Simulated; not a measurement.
System: CaTiO3 (Perovskite).

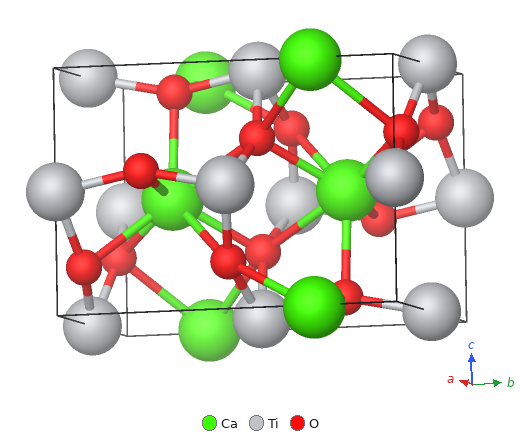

The structure (calcium green, titanium light grey, oxygen red). Some periodic images of atoms are drawn too.

The structure is orthorhombic, space group Pnma (No. 62). The conventional cell has a = 5.440 Å, b = 7.639 Å, c = 5.380 Å, α = 90.00°, β = 90.00°, γ = 90.00°. Ca has 10 O at 2.36 to 3.05 Å nearest. Nearest to Ti lie 6 O at 1.95 to 1.96 Å. Nearest to O lie 2 Ti at 1.95 Å and 4 Ca at 2.36 to 3.05 Å. Nearest to O lie 2 Ti at 1.96 Å and 3 Ca at 2.38 to 2.66 Å. Farther neighbours and most contacts between anions are not listed.

```xyz
20
Lattice="5.4400 0.0000 0.0000 0.0000 7.6390 0.0000 0.0000 0.0000 5.3800" Properties=species:S:1:pos:R:3 pbc="T T T"
Ca    0.1937    1.9098    0.0349
Ca    5.2463    5.7293    5.3451
Ca    2.5263    5.7293    2.7249
Ca    2.9137    1.9098    2.6551
Ti    2.7200    0.0000    0.0000
Ti    2.7200    3.8195    0.0000
Ti    0.0000    0.0000    2.6900
Ti    0.0000    3.8195    2.6900
O     5.3524    1.9098    3.0725
O     0.0876    5.7293    2.3075
O     2.8076    5.7293    0.3825
O     2.6324    1.9098    4.9975
O     1.5711    0.2849    1.5586
O     3.8689    4.1044    3.8214
O     1.1489    7.3541    4.2486
O     4.2911    3.5346    1.1314
O     3.8689    7.3541    3.8214
O     1.5711    3.5346    1.5586
O     4.2911    0.2849    1.1314
O     1.1489    4.1044    4.2486
```

The cell and positions come from the Crystallography Open Database and are kept as given unless a step says otherwise. PAW set soft_2, made with PBE.

Gaps computed with an electronic-structure code without a self-energy: LDA 2.34 eV and HSE06 3.91 eV.

What gap should G0W0 on LDA give (4×2×4 mesh, 932 empty bands, screening to 150 eV, default PAW files)?

About 4.06 eV: on its mesh the run moves the gap from 2.33 eV by +1.72 eV. Among the scalar-relativistic levels given, HSE06 is nearest (−0.15 eV). Bands and cutoff are finite, so the gap is not at the basis limit. The miss can reach some tenths of an eV and take either sign; the mesh is an error of its own. The 4×2×4 mesh is coarse for this cell (its supercell is 15 Å along the shortest edge). The RPA ε∞ on it, from the LDA start, is 6.22, 6.33 and 6.47; such meshes misread the long-range screening, most where the gap is narrow.

Wall times of the underlying runs (CaTiO3, 20 atoms, cutoff 420 eV), all on 1 × NVIDIA GB200 (shared by up to 2 runs) with 24 threads of Arm Neoverse V2, shared host:

| run | level | k-mesh | empty bands | screening cutoff | frequencies | wall time |
| --- | --- | --- | --- | --- | --- | --- |
| SCF and bands | LDA | 4×4×4 | – | – | – | 1.9 s |
| G0W0 | LDA | 4×2×4 | 932 | 150 eV | contour deformation | 46 s |
| SCF and bands | HSE06 | 4×2×4 | – | – | – | 15 s |

[Paths, hosts, dates, memory and timing lines, banners, echoed tables and standing remarks are left out of the program output.]

[Logs are printed without paths, hosts, clocks, repeated set-up lines and the standing remarks that a program may print on its own settings, such as how far it seeks lower states.]

[Runs of the session that timed out or met a known fault of the program may be left out.]

[Cells called generated may have been cut or substituted from an entry of the Crystallography Open Database or the Materials Project.]

[Hosts, paths, dates, database ids (printed as entryN), source tags and the programs' standing remarks are cut or masked in the printed files.]
